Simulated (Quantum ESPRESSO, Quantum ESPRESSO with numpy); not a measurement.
# What limits the mobility in CdTe, part 2 of 2

Wanted: Fröhlich constants, polaron energies and a first estimate of mobilities in CdTe.

Quantum ESPRESSO 7.5; DFT LDA, scalar-relativistic, plane waves, GBRV ultrasoft pseudopotentials.

So far, mean eps_0 (ions relaxed, fixed cell): step 6 (modes, infrared intensities and the static constant) 14.5.

The database entry behind the starting cell differs from later determinations by our own check (an axis about 1.1 % short against later determinations), so it need not match the best structure at ambient conditions.

### Step 8. Polaron and mobility models (continued)

Parabolic valleys; elastic rates added, polar scattering with in-scattering (Rode's ladder). Holes at 300 K, model:

| n = N_ionised (cm^-3) | mobility (cm²/Vs) | \|S\| (uV/K) | conductivity (S/cm) | power factor (uW/cm K²) |
| --- | --- | --- | --- | --- |
| 1.00e15 | 151 | 1119 | 0.0242 | 0.0303 |
| 1.00e16 | 150 | 921 | 0.24 | 0.204 |
| 1.00e17 | 143 | 728 | 2.29 | 1.21 |
| 1.00e18 | 122 | 544 | 19.6 | 5.79 |
| 1.00e19 | 93.8 | 359 | 150 | 19.4 |
| 1.00e20 | 75.6 | 169 | 1210 | 34.6 |

Isotropic Froehlich model, one effective LO mode; binding, v, w, mass and radius near 0 K, while the mobility takes v and w at 300 K. Polarons, by row:

| carrier | Froehlich alpha | alpha hw (meV) | Feynman binding energy (meV) | v | w | model mass v²/w² (band masses) | radius (Å) | Hellwarth mobility at 300 K (cm²/Vs) |
| --- | --- | --- | --- | --- | --- | --- | --- | --- |
| electron | 0.089 | 1.86 | 1.87 | 2.96 | 2.94 | 1.01 | 525 | 8780 |
| hole | 0.331 | 6.93 | 6.99 | 2.98 | 2.9 | 1.05 | 72.8 | 214 |

300 K, model. Mobility against carriers; values in cm²/Vs:

| carriers (cm^-3) | electron, mobility | hole, mobility |
| --- | --- | --- |
| 1.0e15 | 8980 | 151 |
| 1.0e16 | 8370 | 150 |
| 1.0e17 | 6950 | 143 |
| 1.0e18 | 5670 | 122 |
| 1.0e19 | 5040 | 93.8 |
| 1.0e20 | 4350 | 75.6 |

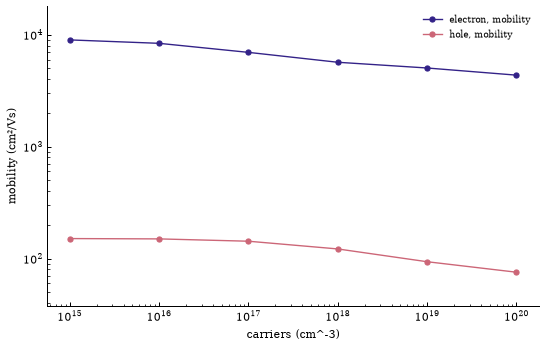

Mobility, plotted against carriers.

Models at n = N_ionised = 1e16 cm^-3; no intervalley or optical deformation scattering. Table of electron mobility by temperature; values in cm²/Vs:

| temperature (K) | Hellwarth polaron | acoustic | polar optical | impurity | total |
| --- | --- | --- | --- | --- | --- |
| 100 | 31500 | 1.5e6 | 61000 | 87700 | 23200 |
| 150 | 17100 | 8.1e5 | 23500 | 1.3e5 | 15000 |
| 200 | 12400 | 5.3e5 | 14700 | 1.8e5 | 11400 |
| 300 | 8780 | 2.9e5 | 9480 | 2.8e5 | 8370 |
| 400 | 7170 | 1.9e5 | 7650 | 3.9e5 | 6960 |
| 500 | 6220 | 1.3e5 | 6670 | 5.1e5 | 6100 |
| 700 | 5100 | 81100 | 5560 | 7.7e5 | 5010 |

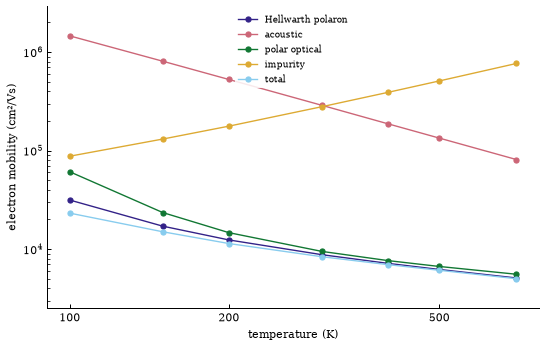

Electron mobility, plotted against temperature.

Models at n = N_ionised = 1e16 cm^-3; no intervalley or optical deformation scattering. The hole mobility by temperature; values in cm²/Vs:

| temperature (K) | Hellwarth polaron | acoustic | polar optical | impurity | total |
| --- | --- | --- | --- | --- | --- |
| 100 | 759 | 2350 | 1620 | 17400 | 763 |
| 150 | 412 | 1280 | 606 | 28300 | 376 |
| 200 | 301 | 832 | 375 | 40300 | 246 |
| 300 | 214 | 453 | 240 | 66900 | 150 |
| 400 | 175 | 294 | 193 | 96400 | 110 |
| 500 | 153 | 211 | 169 | 1.3e5 | 86.7 |
| 700 | 126 | 127 | 141 | 2.0e5 | 60.8 |

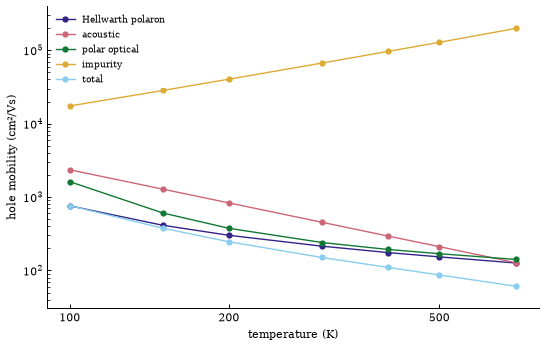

Hole mobility against temperature.

Formulas: α = (e²/4πε₀ħ)(1/ε∞ − 1/ε₀)√(m/2ħω) with the density-of-states mass of one valley; Feynman's variational v and w at temperature (Ōsaka), with Hellwarth's mobility on the conductivity mass; acoustic rate ∝ D² kT g(E)/C; Brooks–Herring impurities; elastic rates added at each energy, and the polar term solved with its in-scattering on Rode's ladder of energies E ± ħω; hydrogenic level 13.6 eV · m/ε₀² on the conductivity mass. The relaxation-time rows were computed again from the same inputs, since a first pass had left out the in-scattering and read low.

The models took:

| Item | Value |
| --- | --- |
| masses from | DFT LDA, scalar-relativistic, plane waves, GBRV ultrasoft pseudopotentials  |
| coupling from | DFT LDA, scalar-relativistic, plane waves, GBRV ultrasoft pseudopotentials  |
| ε∞ | 11.80  |
| ε static | 14.49  |
| LO energy | 20.92 meV, effective (Hellwarth-Biaggio B) |
| longitudinal modulus | 70.1 GPa |
| potential reference | electrostatic potential at the nuclei  |
| electron DOS mass | 0.0492 m_e, one valley and band |
| electron conductivity mass | 0.0492 m_e |
| electron valleys or bands | 1  |
| electron deformation potential | 5.25 eV (0.5 at least) |
| hole DOS mass | 0.683 m_e, one valley and band |
| hole conductivity mass | 0.523 m_e |
| hole valleys or bands | 3  |
| hole deformation potential | 5.66 eV (0.5 at least) |

### Step 9. Outcome

```json
{"electron polaron": "α = 0.089, binding 1.87 meV, Hellwarth mobility (polar modes) 8780 cm²/Vs at 300 K", "hole polaron": "α = 0.331, binding 6.99 meV, Hellwarth mobility (polar modes) 214 cm²/Vs at 300 K", "electron mobility, model, 300 K, 1e17 cm⁻³": "6950 cm²/Vs", "hole mobility, model, 300 K, 1e17 cm⁻³": "143 cm²/Vs", "electron hydrogenic level": "3.19 meV, effective-mass donor or acceptor, conductivity mass and static constant", "electron bohr radius": "156 Å", "hole hydrogenic level": "33.8 meV, effective-mass donor or acceptor, conductivity mass and static constant", "hole bohr radius": "14.7 Å", "Fröhlich estimate of the gap shift": "-8.8 meV, zero-point, weak-coupling estimate", "Wannier exciton binding": "4.39, 2.91 meV, with eps_inf and with eps_static"}
```

The relaxation-time mobilities include in-scattering, computed again from the inputs after a first pass without it. Both carriers couple weakly to the polar modes (α under 1), and a band picture holds. The continuum model cannot tell whether a carrier traps itself on a few atoms, as holes do in many halides and oxides. Two models stand side by side: the polaron model dresses the carrier and counts polar modes alone, while the relaxation-time model keeps the bare mass and adds acoustic and impurity scattering, so their mobilities need not agree. Hellwarth's formula also reads low where kT is well under the phonon energy, by about 3kT/2ħω. For electrons at 300 K and 1e16 cm⁻³ the polar optical scattering limits the model's mobility. For holes at 300 K and 1e16 cm⁻³ the polar optical scattering limits the model's mobility. These are closed-form models on parabolic, isotropic bands, good for trends. They leave out intervalley, optical deformation and piezoelectric scattering, so where polar coupling is weak the mobilities can be several times too high, for holes up to ten times. Semilocal functionals usually give gaps that are too small, and light masses that are too light along with them. Spin–orbit coupling is left out, which can shift and split bands of the heavier elements.

Wall times in the study that this comes from, which may hold more runs than are used here (LDA, CdTe, 2 atoms, cutoff 40 Ry), on shared hosts:

| program | run | k-mesh | hardware | runs | wall time |
| --- | --- | --- | --- | --- | --- |
| Quantum ESPRESSO's pw.x | SCF | 8×8×8 | 4 MPI ranks of Arm Neoverse V2 | 1 | 6 s |
| Quantum ESPRESSO's pw.x | bands at fixed density | – | 4 MPI ranks of Arm Neoverse V2 | 1 | 15 s |
| Quantum ESPRESSO's ph.x | phonons by linear response | 8×8×8 | 4 MPI ranks of Arm Neoverse V2 | 1 | 80 s |
| Quantum ESPRESSO's dynmat.x | zone-centre modes, IR and Raman | 8×8×8 | 1 thread of Arm Neoverse V2 | 2 | 0.47 s each |

Each time is that of one step. Some steps read the files of earlier runs, which need not all be listed here.

[Launcher and loader lines and one remark on files are left out of these logs.]

[Logs are printed without paths, hosts, clocks, repeated set-up lines and the standing remarks that a program may print on its own settings, such as how far it seeks lower states.]

[Hosts, paths, dates, database ids (printed as entryN), source tags and the programs' standing remarks are cut or masked in the printed files.]
